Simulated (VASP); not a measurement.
## TiSb2: pressure against volume, fitted and tested on a withheld row

System: TiSb2, 2 Ti and 4 Sb in the cell, space group I4/mcm. From the study “TiSb2: structure and properties in VASP”.

Method: LDA; plane waves and PAW (Ti_sv, Sb) (VASP 6.6.1). Settings shared by all rows: PAW datasets (Ti_sv, Sb), PAW release LDA 64, 5×5×5 k-mesh, ENCUT 400 eV, ISMEAR 0, SIGMA 0.05 eV. The k-sampling is coarse for a metal, so the Fermi level, pressures and the shape of the cell carry errors. Modes at Γ alone can't show that the crystal is stable at other wave vectors. No search among competing phases was made, and a listed structure need not be the one stable at ambient conditions. All values are for a static lattice at zero temperature.

Each row is one run; the cell is scaled evenly and the fractional positions agree within 0.0002.

Computed values, one withheld:

| volume (Å³/atom) | pressure (GPa) |
| --- | --- |
| 19.26 | 7.57 |
| 19.669 | 4.75 |
| 20.079 | ? |
| 20.489 | -0.04 |
| 20.899 | -2.06 |
| 21.308 | -3.87 |
| 21.718 | -5.49 |

Choose a law, fit it, and give the withheld pressure (volume = 20.079 Å³/atom).

**Law.** The bulk modulus is B = −dP/d ln V, and it changes with volume, so the pressure is fitted as a parabola in u = ln(V/20.489). In symbols, P = c0 + c1 u + c2 u², with pressure in GPa.

**Fit.** Least squares on 6 rows gives c0 = -0.034919, c1 = -107.659 and c2 = 243.776.

| volume (Å³/atom) | u | computed | fit | computed − fit |
| --- | --- | --- | --- | --- |
| 19.26 | -0.061858 | 7.57 | 7.557 | 0.013 |
| 19.669 | -0.040844 | 4.75 | 4.769 | -0.019 |
| 20.489 | 0 | -0.04 | -0.035 | -0.005 |
| 20.899 | 0.019813 | -2.06 | -2.072 | 0.012 |
| 21.308 | 0.039194 | -3.87 | -3.880 | 0.010 |
| 21.718 | 0.058253 | -5.49 | -5.479 | -0.011 |

At V = 20.489, where u = 0, the slope gives B = −dP/d ln V = 108 GPa. The fit crosses zero pressure at u = -3.2e-4, V = 20.48 Å³/atom.

Shape and fractional positions are held, so this modulus can lie above that of a cell free to relax.

**Prediction.** At volume = 20.079 Å³/atom, u = -0.020214, so the law predicts 2.241 GPa. The computed value is 2.23 GPa, 0.011 below the prediction (0.5 % of it). The row lies between fitted rows, so this is an interpolation. The miss is about equal to the rms residual of the fit, 0.012.

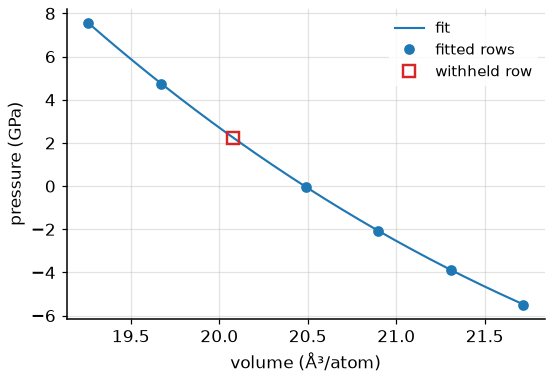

The rows, the fitted law and the withheld row.

Measured cost of this study's runs, whether or not they are used above (VASP, SCF, LDA, TiSb2, 6 atoms, k-mesh 5×5×5, cutoff 400 eV): 7 runs, 11 to 12 s each, on 4 MPI ranks of Intel Xeon Platinum 8259CL at 2.50GHz (Skylake/Cascade Lake), shared host.

[Hosts, paths, dates, database ids (printed as entryN), source tags and the programs' standing remarks are cut or masked in the printed files.]

[A measured line is paired with the nearest computed mode of its activity, which favours agreement.]

[In band tables of VASP the shares of atoms and orbitals are scaled to a sum of 1 inside the atoms' spheres.]
